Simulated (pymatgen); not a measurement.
# What a change of the lattice constants does to the lines of VF₄

VF₄ (space group C2/m, No. 12), with a = 5.664 Å, b = 7.542 Å, c = 3.023 Å and β = 90.6° (computed by DFT). Kinematic patterns for X-rays of 0.3977 Å, computed for this cell and for copies with all axes scaled by −1.0 % and +0.5 %.

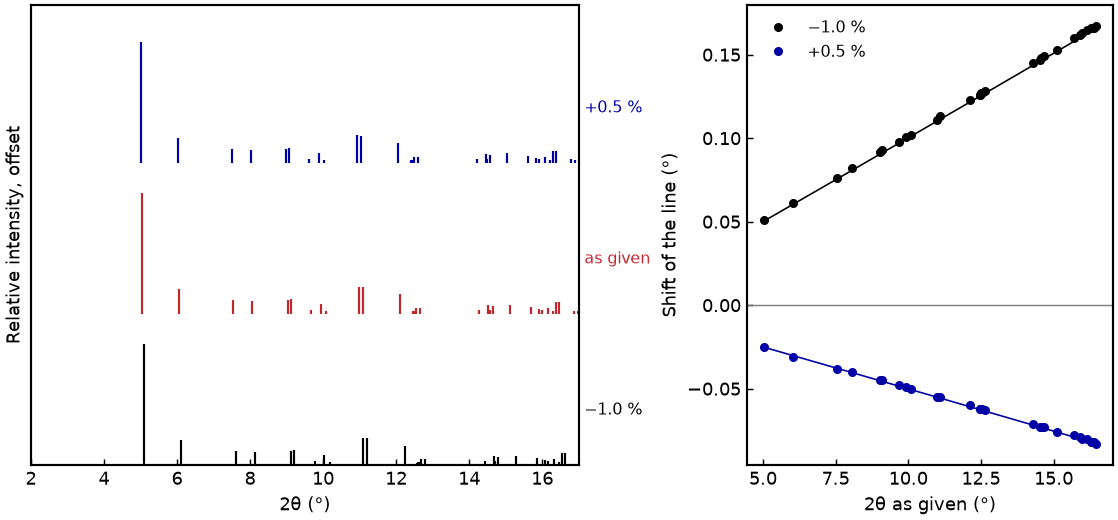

When every axis shrinks by 1.0 %, (110) at 5.03° moves by 0.05° and (241) at 16.45° by 0.17°. Differentiating Bragg's law gives Δ(2θ) = −2 tan θ · Δd/d (the curves on the right), so the same strain shifts lines at high angles most. That's why lattice constants are best taken from them. The run says nothing on whether this crystal structure is the stable one.

Measured cost of the runs behind these results (pymatgen, X-ray powder pattern, VF4): 3 runs, 1.3 s each, on 1 thread of Arm Neoverse V2, shared host.
